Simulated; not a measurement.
**TaN: single-point calculation**

The run: single-point calculation of TaN (2 atoms in the cell). Method and program: DFT, PBE, plane waves, PAW, no spin polarisation.

The structure derives from an entry of the Crystallography Open Database.

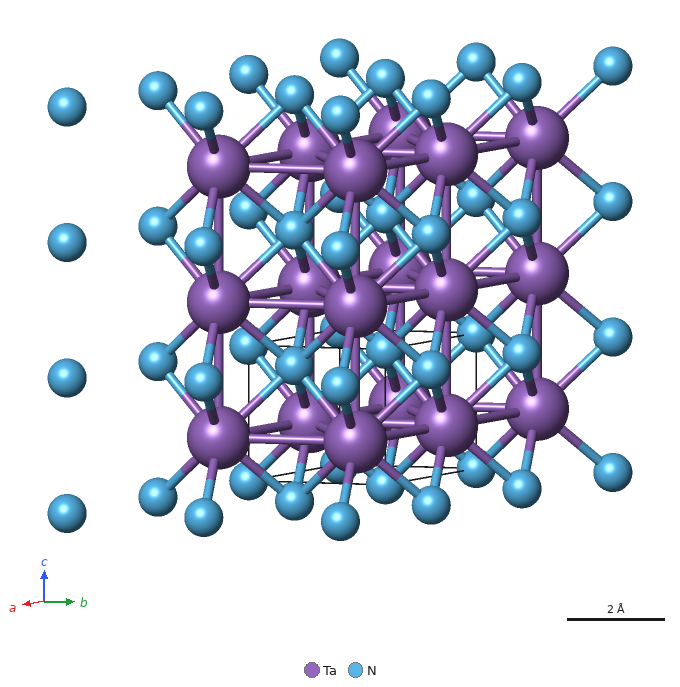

*The structure (ball-and-stick view of the cell of the calculation, repeated 3 × 2 × 3, seen at an oblique angle).*

Near neighbours in the crystal (not all of them lie inside the picture): Ta has 6 N at 2.19 Å and 8 Ta at 2.84 to 2.88 Å; N has 6 Ta at 2.19 Å.

The input
```yaml
crystal:
  lattice:
    - [2.8837629811, 0.0, 0.0]
    - [-1.4418814905, 2.4974120001, 0.0]
    - [0.0, 0.0, 2.843053747]
  atoms:
    - { symbol: Ta, position: [0.3333333333, 0.6666666667, 0.5] }
    - { symbol: "N", position: [0.0, 0.0, 0.0] }
basis:
  ecutwfc: 420
kpoints:
  mp_grid: { grid: [18, 18, 14] }
hamiltonian:
  xc: pbe
scf:
  occupations: { method: fermi_dirac, width: 0.15 }
  mixing: { preconditioner: resta }
output:
  forces: true
  eigenvalues: true
  stress: true
```

Machine: 1 thread of AMD EPYC (Zen 5), 64 GiB of memory available, shared host.

Run as:
```bash
dft run input.yaml --threads 1 --pin off --max-ram 3072MiB --backend cpu --events-out ev --progress --plain --runs-dir out
```

Output
```
Engine: dft, x86_64-unknown-linux-gnu
Pseudopotentials: kind: paw
Pseudopotential: Ta, paw, valence charge 13, recommended cutoff 420 eV (normal), Ta.paw
Pseudopotential: N, paw, valence charge 5, recommended cutoff 420 eV (normal), N.paw
Functional definition: PBE
  parameter kappa = 0.804
  parameter beta = 0.06672455060314922
  exchange = pbe_x(kappa = kappa, mu = beta*pi^2/3)
  correlation = pbe_c(beta = beta)
Crystal: 2 atoms, lattice volume = 20.476 Å³
Basis set: ecut = 420 eV, 405 PW (Γ), exchange–correlation on 40×40×40 points (8 copies of the dense FFT grid, shifted against one another)
Bands: 13, of which v1, the nominal top of the filled ones, is band 9 counted from 1 (8 counted from 0)
Symmetry: 12 space group operations
Space group: P-6m2 (ITA 187), of the structure as read, at distance tolerance 2.7e-5 Å
k-points: 296 of 4536 (time reversal used)
Non-local potential: Ta, projectors of the file, l = 0: 3, l = 1: 2, l = 2: 2, l = 3: 1
Non-local potential: N, projectors of the file, l = 0: 2, l = 1: 2, l = 2: 1
PAW form: soft (Blöchl's): semilocal exchange-correlation on the pseudo side does not see the compensation charge
PAW one-centre angular grid: Ta, 590 points (default); XC on 64 Gauss nodes
PAW one-centre angular grid: N, 110 points (default); XC on 64 Gauss nodes
Initial density: superposition of atomic densities (neutral atoms: chi_scale 0, normalization atom), corrected by the library's trained network
Initial wavefunctions: pseudopotential atomic-orbital guess
Functional: x = pbe(κ = 0.804, μ = 0.2195149727645171), c = pbe(β = 0.06672455060314922)
SCF iter   1: F=—  HF=-10318.430737 eV  |F-HF|=—  |Δ(HF+E_count)|=         —  Δρ=9.04e-3  dr2=9.34e-3  ethr=1.77e-3  ⟨swp⟩=5.3  Hψ=18929  notcnv=0
preconditioner: resta → none: no Penn estimate of ε∞ (the spectrum reads as a metal's), so the residual is mixed unfiltered; type scf.mixing.eps_inf to filter at a value of your own  [metal: Δε(μ)=0.035 eV  Ē_g=11.518 eV  σ=0.150 eV  W_gap=0.06  ℏωp=26.0 eV]
SCF iter   2: F=—  HF=-10318.431969 eV  |F-HF|=—  |Δ(HF+E_count)|=   1.23e-3  Δρ=5.59e-3  dr2=3.91e-3  ethr=5.19e-5  ⟨swp⟩=2.2  Hψ=7291  notcnv=0
SCF iter   3: F=—  HF=-10318.431723 eV  |F-HF|=—  |Δ(HF+E_count)|=   2.47e-4  Δρ=2.81e-3  dr2=8.06e-4  ethr=2.17e-5  ⟨swp⟩=2.0  Hψ=5152  notcnv=0
SCF iter   4: F=—  HF=-10318.431831 eV  |F-HF|=—  |Δ(HF+E_count)|=   1.09e-4  Δρ=1.18e-3  dr2=1.40e-4  ethr=4.48e-6  ⟨swp⟩=1.0  Hψ=3849  notcnv=0
SCF iter   5: F=—  HF=-10318.431858 eV  |F-HF|=—  |Δ(HF+E_count)|=   2.70e-5  Δρ=2.67e-4  dr2=7.53e-6  ethr=7.79e-7  ⟨swp⟩=1.5  Hψ=4501  notcnv=0
SCF iter   6: F=—  HF=-10318.431874 eV  |F-HF|=—  |Δ(HF+E_count)|=   1.53e-5  Δρ=3.12e-5  dr2=7.31e-8  ethr=5.56e-10  ⟨swp⟩=4.7  Hψ=19687  notcnv=0
SCF iter   7: F=-10318.431874 eV  HF=-10318.431874 eV  |F-HF|=2.95e-10  |Δ(HF+E_count)|=   4.08e-8  Δρ=3.05e-6  dr2=8.20e-10  ethr=4.06e-10  ⟨swp⟩=2.6  Hψ=13476  notcnv=0
SCF 1 converged in 7 iterations: F = -10318.431874 eV  dr2 = 8.20e-10
  greatest PAW one-centre occupation: 0.999 electrons in one spin orbital (limit 2), on the Ta atom at site 0 (counted from 0), in its partial waves of l = 0
```

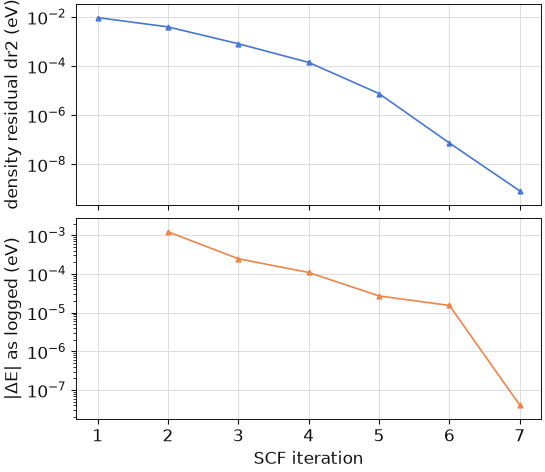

*Convergence of the self-consistent field: density residual dr2 and size of the energy change against the SCF iteration.*

The residual falls at every step.

```
SCF converged after 7 iterations
Free energy (F): -10318.431874 eV
Harris-Foulkes:  -10318.431874 eV  (|F-HF|=2.95e-10)
Internal energy: -10318.422724 eV  (E = F + TS)
E sigma→0 (E₀):  -10318.427299 eV
Entropy (-TS):   -0.009150 eV (-4.575 meV/atom)
Fermi energy:    21.454550 eV
--- Per-component energies (eV) ---
  E_band       = -32.066339
  E_kinetic    = 504.019842
  E_local      = -568.500507  (includes V_loc(G=0)·N_el)
  E_nonlocal   = 60.620115
  E_hartree    = 194.775975
  E_xc         = -281.321118
  E_vxc        = -284.189396  (∫ρ·V_xc dr)
  E_paw        = -8524.961164  (= ΣΔE_a)
  E_vpaw       = -133.568022  (= ΣTr[D̂ρ^β])
  E_aug_tail   = 0.000204  (compensation charges beyond the density's cutoff)
  E_ewald      = -1703.056070
  E_smearing   = -0.009150  (= −TS)
  E_closure    = 0.000000  (closes the sum)
  Σ components = -10318.431874   (vs F -10318.431874, Δ=0.00e0)
--- Forces (eV/Å), atoms counted from 1 ---
  atom   1  Ta     0.00000000     0.00000000     0.00000000
  atom   2  N      0.00000000     0.00000000     0.00000000
  max |Σ_I F_I| component: 4.07e-16 eV/Å
--- Stress (GPa, compression-positive) ---
       24.996375       0.000000       0.000000
        0.000000      24.996375       0.000000
        0.000000       0.000000      24.994188
  P = ⅓ Tr σ = 24.9956 GPa (249.956 kbar)
--- Band table (eV; the first three rows and the last of 296) ---
  k-point 0: bands = ["-46.8938", "-13.2479", "-12.9385", "-12.9385", "3.2664", "16.6459", "16.6459", "16.9553", "18.3830", "24.0327", "25.1992", "25.1992", "25.7210"]
  k-point 1: bands = ["-46.8907", "-13.3066", "-12.9338", "-12.9338", "3.3831", "16.5690", "16.6902", "16.6902", "18.7119", "24.2125", "24.4591", "24.4591", "26.2614"]
  k-point 2: bands = ["-46.8822", "-13.4680", "-12.9209", "-12.9209", "3.7167", "15.7345", "16.8158", "16.8158", "19.4461", "23.4945", "23.4945", "24.6924", "26.6201"]
  k-point 295: bands = ["-46.7244", "-13.9603", "-13.6867", "-13.5987", "5.3606", "12.7516", "14.6697", "17.4623", "21.0642", "26.3496", "26.8326", "28.5850", "29.4478"]
```

Results in brief

```json
{"quantity": "outcome", "value": "converged"}
{"quantity": "space group (tolerance 0.01 Å)", "value": "P-6m2 (187)"}
{"quantity": "electrons treated", "value": "18"}
{"quantity": "free energy", "value": "−10318.4319 eV"}
{"quantity": "Fermi energy", "value": "21.455 eV"}
{"quantity": "gap on the k-point mesh", "value": "none (metallic)"}
{"quantity": "pressure", "value": "25.00 GPa"}
{"quantity": "largest force (length of the vector)", "value": "under 0.001 eV/Å"}
{"quantity": "wall time", "value": "2.8 s"}
{"quantity": "peak memory", "value": "0.43 GiB"}
```

Notes

Settings chosen away from the usual ones: scf.mixing.preconditioner set to resta. Results for this metal are sensitive to the k-point mesh. Spin–orbit coupling is left out, which matters for Ta. The cell is under a pressure of 25 GPa at this level, so it is not at its equilibrium volume.
